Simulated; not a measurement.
**AlNH (quartet): one geometry, many settings at distance N2–H3 = 3.574 Å**

What do other methods and options give for AlNH (quartet) at this geometry, and how long do they take?

Method: the settings change from run to run; program: unnamed code, Gaussian basis.

20 further runs of the same task are left out: 6 for a known fault of the program, 12 that didn't finish, 2 set aside as unsound or not needed.

### Step 1. The geometry

The geometry derives from a PBE0/def2-TZVP stationary point (not a proven minimum). One bond is set to the value named and the two fragments are kept rigid.

3 atoms, charge 0, spin multiplicity 4.

Atoms are counted from 1 here; the program's logs count them from 0.

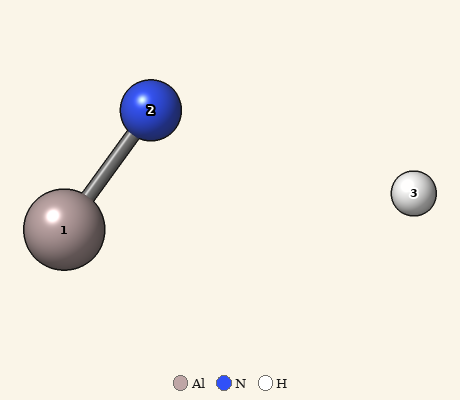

The structure; aluminium light grey, nitrogen blue, hydrogen white; atoms are numbered from 1 in the order of the file.

Coordinates:

```
Al    0.00000    0.02436    0.71379
N     0.00000    0.17712   -1.18906
H     0.00000   -3.11352   -2.58374
```

### Step 2. NEVPT4(SD)(3,4)/6-31G

The input, in.yaml:

```yaml
crystal:
  periodic: [false, false, false]
  atoms:
    - {symbol: Al, position_ang: [0.000000, 0.024362, 0.713787]}
    - {symbol: N, position_ang: [0.000000, 0.177123, -1.189062]}
    - {symbol: H, position_ang: [0.000000, -3.113523, -2.583739]}
basis:
  gaussian: {orbitals: 6-31G, fitting: {mean_field: def2-universal-jkfit}}
magnetization: {spin_polarized: false, initial_magnetization: 3}
correlation: {method: fic_nevpt4_sd, electrons: all, active_space: {window: {electrons: 3, orbitals: 4}}}
```

Started as:

```sh
> dft run in.yaml --threads 1 --pin off --events-out ev --progress --plain --max-ram 2393MiB
```

What it wrote:

```text
Functional definition: HF
  name "HF"
  cite "Fock, Z. Phys. 61, 126 (1930) doi:10.1007/BF01340294"
  parent pbe
  exchange = exact_x
  correlation = 0
223 factors; integrals over basis functions are off by at most 2.0e-1 eV
mean field evaluation 1: about -8070.6377 eV, gradient 2.3e1 eV
mean field evaluation 2: about -8062.1362 eV, gradient 4.8e1 eV
mean field evaluation 4: about -8073.9052 eV, gradient 2.7e0 eV
mean field evaluation 8: about -8074.2710 eV, gradient 5.2e-1 eV
mean field evaluation 16: about -8074.2764 eV, gradient 5.4e-3 eV
mean field evaluation 32: about -8074.2740 eV, gradient 1.6e-6 eV
mean field evaluation 64: about -8074.7098 eV, gradient 3.1e0 eV
mean field evaluation 96: about -8074.1975 eV, gradient 3.3e0 eV
mean field evaluation 128: about -8074.2766 eV, gradient 2.9e-2 eV
mean field -8074.81640653 eV, -296.7440296327 hartree, gradient 8.3e-7 eV, S^2 3.750000; 14 other end points of the search recorded, 0 dependent functions left out
reference -8074.81640653 eV, -296.7440296327 hartree; 12, 9 occupied and 12, 15 virtual orbitals, 223 factors
state -8074.81640653 eV, -296.7440296327 hartree
state -8074.81640653 eV, -296.7440296327 hartree; corrected -8077.67732657 eV, -296.8491665049 hartree
WARN: 1 active orbitals are nearly empty or full. The corrections depend on them more than the energy does, and are more stable in an active space without them
Total energy: -8077.67732657 eV, -296.8491665049 hartree
```

Wall time 1.1 s (1 thread of Arm Neoverse V2, shared host).

From the report: 2 determinants; active occupations 1.00, 1.00, 1.00, 0.00. The report marks this result as in doubt.

### Step 3. HF/6-31++G**

The input, in.yaml:

```yaml
crystal:
  periodic: [false, false, false]
  atoms:
    - {symbol: Al, position_ang: [0.000000, 0.024362, 0.713787]}
    - {symbol: N, position_ang: [0.000000, 0.177123, -1.189062]}
    - {symbol: H, position_ang: [0.000000, -3.113523, -2.583739]}
basis:
  gaussian: {orbitals: "6-31++G**"}
magnetization: {spin_polarized: false, initial_magnetization: 3}
hamiltonian: {xc: hf}
output: {forces: true, orbitals: {seedname: orbitals}}
```

The command is unchanged.

What it wrote:

```text
Functional definition: HF
  name "HF"
  cite "Fock, Z. Phys. 61, 126 (1930) doi:10.1007/BF01340294"
  parent pbe
  exchange = exact_x
  correlation = 0
409 factors; integrals over basis functions are off by at most 8.9e-4 eV
mean field evaluation 1: about -8070.8989 eV, gradient 2.6e1 eV
mean field evaluation 2: about -8070.9148 eV, gradient 2.6e1 eV
mean field evaluation 4: about -8073.8856 eV, gradient 4.7e0 eV
mean field evaluation 8: about -8074.9012 eV, gradient 9.9e-1 eV
mean field evaluation 16: about -8074.9409 eV, gradient 6.9e-2 eV
mean field evaluation 32: about -8049.0806 eV, gradient 1.1e2 eV
mean field evaluation 64: about -8075.4016 eV, gradient 7.2e-1 eV
mean field evaluation 96: about -8074.9567 eV, gradient 3.2e-1 eV
mean field evaluation 128: about -8074.9271 eV, gradient 7.1e-1 eV
mean field evaluation 160: about -8067.7140 eV, gradient 2.7e1 eV
mean field evaluation 192: about -8074.9377 eV, gradient 3.0e-1 eV
mean field evaluation 224: about -8074.9396 eV, gradient 4.3e-3 eV
mean field evaluation 256: about -8073.7543 eV, gradient 8.4e0 eV
mean field -8075.58235071 eV, -296.7721775623 hartree, gradient 1.4e-5 eV, S^2 3.750000; 7 other end points of the search recorded, 0 dependent functions left out
the calculation of the forces begins
reference -8075.58235071 eV, -296.7721775623 hartree; 12, 9 occupied and 36, 39 virtual orbitals, 409 factors
Total energy: -8075.58235071 eV, -296.7721775623 hartree
Atom 0 at     0.000000     0.024362     0.713787 Å, force     0.000000    -0.012927     0.201116 eV/Å
Atom 1 at     0.000000     0.177123    -1.189062 Å, force    -0.000000     0.028245    -0.192763 eV/Å
Atom 2 at     0.000000    -3.113523    -2.583739 Å, force     0.000000    -0.015318    -0.008352 eV/Å
Dipole moment:     0.000000    -0.025021     0.335027 e Å
```

It took 0.9 s on 1 thread of Arm Neoverse V2, shared host.

### Step 4. BCCD(T) on ROHF/def2-SVPD

in.yaml: that of step 3 with these lines changed.

```diff
@@ -7,5 +7,5 @@
 basis:
-  gaussian: {orbitals: "6-31++G**"}
+  gaussian: {orbitals: def2-SVPD}
 magnetization: {spin_polarized: false, initial_magnetization: 3}
-hamiltonian: {xc: hf}
-output: {forces: true, orbitals: {seedname: orbitals}}
+correlation: {method: bccd_t, electrons: outside_noble_gas}
+accuracy: high
```

The command is unchanged.

What it wrote:

```text
Functional definition: HF
  name "HF"
  cite "Fock, Z. Phys. 61, 126 (1930) doi:10.1007/BF01340294"
  parent pbe
  exchange = exact_x
  correlation = 0
968 factors; integrals over basis functions are off by at most 3.4e-9 eV
mean field evaluation 1: about -8068.3250 eV, gradient 2.3e1 eV
mean field evaluation 2: about -8068.3454 eV, gradient 2.3e1 eV
mean field evaluation 4: about -8070.9213 eV, gradient 3.5e0 eV
mean field evaluation 8: about -8071.8330 eV, gradient 1.2e0 eV
mean field evaluation 16: about -8071.8999 eV, gradient 7.1e-2 eV
mean field evaluation 32: about -8072.5506 eV, gradient 1.6e-6 eV
mean field evaluation 64: about -8072.2337 eV, gradient 1.5e0 eV
mean field evaluation 96: about -8071.8934 eV, gradient 2.7e-8 eV
mean field evaluation 128: about -8070.3739 eV, gradient 9.1e0 eV
mean field evaluation 160: about -8071.7240 eV, gradient 3.1e0 eV
mean field evaluation 192: about -8072.4631 eV, gradient 1.0e0 eV
mean field evaluation 224: about -8071.7558 eV, gradient 2.2e0 eV
mean field evaluation 256: about -8066.5429 eV, gradient 1.3e1 eV
mean field evaluation 288: about -8067.3739 eV, gradient 3.2e0 eV
mean field evaluation 320: about -8067.0944 eV, gradient 1.9e0 eV
mean field evaluation 352: about -8071.8933 eV, gradient 1.1e-1 eV
mean field evaluation 384: about -8071.8986 eV, gradient 4.1e-4 eV
mean field evaluation 416: about -8067.0047 eV, gradient 2.5e0 eV
mean field evaluation 448: about -8067.9089 eV, gradient 1.2e0 eV
mean field evaluation 480: about -8068.2674 eV, gradient 1.4e0 eV
mean field evaluation 512: about -8072.5499 eV, gradient 1.7e-1 eV
mean field evaluation 544: about -8067.4416 eV, gradient 6.8e0 eV
mean field evaluation 576: about -8067.6153 eV, gradient 4.6e-2 eV
mean field evaluation 608: about -8066.7009 eV, gradient 4.4e0 eV
mean field evaluation 640: about -8066.8684 eV, gradient 4.2e0 eV
mean field evaluation 672: about -8067.3302 eV, gradient 2.6e0 eV
mean field evaluation 704: about -8067.5563 eV, gradient 1.2e1 eV
mean field evaluation 736: about -8072.5505 eV, gradient 8.9e-2 eV
mean field evaluation 768: about -8067.4240 eV, gradient 6.3e-3 eV
mean field evaluation 800: about -8061.2752 eV, gradient 2.6e1 eV
mean field evaluation 832: about -8067.4262 eV, gradient 4.4e-3 eV
mean field evaluation 864: about -8068.6224 eV, gradient 7.1e0 eV
mean field evaluation 896: about -8063.4034 eV, gradient 6.1e0 eV
mean field evaluation 928: about -8065.1877 eV, gradient 5.3e0 eV
mean field -8072.55063254 eV, -296.6607639746 hartree, gradient 2.9e-8 eV, S^2 3.750000; 16 other end points of the search recorded, 0 dependent functions left out
mean field evaluation 960: about -8072.7100 eV, gradient 3.5e-3 eV
mean field evaluation 992: about -8072.7097 eV, gradient 5.6e-3 eV
mean field evaluation 1024: about -8072.7085 eV, gradient 1.3e-2 eV
mean field evaluation 1056: about -8070.4034 eV, gradient 4.7e0 eV
mean field evaluation 1088: about -8072.7098 eV, gradient 1.9e-2 eV
determinant -8072.55063254 eV, -296.6607639746 hartree, with singles and doubles -8077.46406901 eV, -296.8413294344 hartree
determinant -8071.89859934 eV, -296.6368021962 hartree, with singles and doubles -8077.23122309 eV, -296.8327725044 hartree
determinant -8071.89344334 eV, -296.6366127170 hartree, with singles and doubles -8077.22289987 eV, -296.8324666320 hartree
determinant -8063.91074203 eV, -296.3432538547 hartree, with singles and doubles -8072.70432684 eV, -296.6664121357 hartree
determinant -8072.55063254 eV, -296.6607639746 hartree, with singles and doubles -8077.47220536 eV, -296.8416284397 hartree
determinant -8071.89859934 eV, -296.6368021962 hartree, with singles and doubles -8077.25625610 eV, -296.8336924509 hartree
determinant -8071.89344334 eV, -296.6366127170 hartree, with singles and doubles -8077.24817036 eV, -296.8333953052 hartree
6 core orbitals not correlated: weight in the atoms' cores, before any rotation towards them, 1.000 or more for the frozen orbitals, at most 0.000 for the correlated occupied ones
reference -8072.55063254 eV, -296.6607639746 hartree; 6, 3 occupied and 40, 43 virtual orbitals, 968 factors
second order -3.99040502 eV of doubles, -0.09601771 eV of singles
cycle   1  -4.91530426 eV  change    6.3e-3 eV  update   7.1e-3
cycle   2  -4.91432107 eV  change    9.8e-4 eV  update   1.9e-3
cycle   3  -4.91331698 eV  change    1.0e-3 eV  update   1.1e-3
cycle   4  -4.91287342 eV  change    4.4e-4 eV  update   4.3e-4
cycle   5  -4.91297532 eV  change   -1.0e-4 eV  update   1.9e-4
cycle   6  -4.91298762 eV  change   -1.2e-5 eV  update   7.9e-5
cycle   7  -4.91298884 eV  change   -1.2e-6 eV  update   4.5e-5
cycle   8  -4.91298429 eV  change    4.6e-6 eV  update   3.3e-5
cycle   9  -4.91297786 eV  change    6.4e-6 eV  update   2.8e-5
cycle  10  -4.91297460 eV  change    3.3e-6 eV  update   2.6e-5
cycle  11  -4.91297589 eV  change   -1.3e-6 eV  update   2.4e-5
cycle  12  -4.91297561 eV  change    2.8e-7 eV  update   2.3e-5
cycle  13  -4.91297626 eV  change   -6.5e-7 eV  update   2.0e-5
cycle  14  -4.91297659 eV  change   -3.3e-7 eV  update   2.0e-5
cycle  15  -4.91298000 eV  change   -3.4e-6 eV  update   1.6e-5
cycle  16  -4.91297328 eV  change    6.7e-6 eV  update   6.8e-6
cycle  17  -4.91296880 eV  change    4.5e-6 eV  update   4.6e-6
cycle  18  -4.91296990 eV  change   -1.1e-6 eV  update   2.2e-6
cycle  19  -4.91297050 eV  change   -6.1e-7 eV  update   1.1e-6
cycle  20  -4.91297058 eV  change   -7.4e-8 eV  update   6.2e-7
cycle  21  -4.91297052 eV  change    5.3e-8 eV  update   3.8e-7
cycle  22  -4.91297043 eV  change    9.6e-8 eV  update   2.5e-7
cycle  23  -4.91297038 eV  change    5.2e-8 eV  update   1.7e-7
cycle  24  -4.91297039 eV  change   -1.2e-8 eV  update   1.1e-7
cycle  25  -4.91297040 eV  change   -7.4e-9 eV  update   5.7e-8
cycle  26  -4.91297040 eV  change   -7.2e-9 eV  update   3.2e-8
cycle  27  -4.91297040 eV  change    1.4e-9 eV  update   2.2e-8
cycle  28  -4.91297040 eV  change   -1.9e-9 eV  update   1.7e-8
cycle  29  -4.91297040 eV  change   -1.3e-9 eV  update   1.4e-8
cycle  30  -4.91297041 eV  change   -1.7e-9 eV  update   1.1e-8
cycle  31  -4.91297041 eV  change   -2.5e-9 eV  update   9.2e-9
cycle  32  -4.91297041 eV  change  -2.7e-10 eV  update   6.4e-9
cycle  33  -4.91297041 eV  change   -1.1e-9 eV  update   4.4e-9
cycle  34  -4.91297041 eV  change  -1.6e-10 eV  update   2.8e-9
cycle  35  -4.91297041 eV  change  -1.9e-10 eV  update   1.7e-9
cycle  36  -4.91297041 eV  change  -2.5e-10 eV  update  9.9e-10
perturbative correction -0.14220751 eV, -0.0052260294 hartree
Total energy: -8077.60581046 eV, -296.8465383365 hartree
```

It took 15 s on 1 thread of Arm Neoverse V2, shared host; peak memory 0.25 GiB.

From the report: correlation -5.0552 eV; largest double amplitude 0.09.

(Part 1 of 2 ends here.)
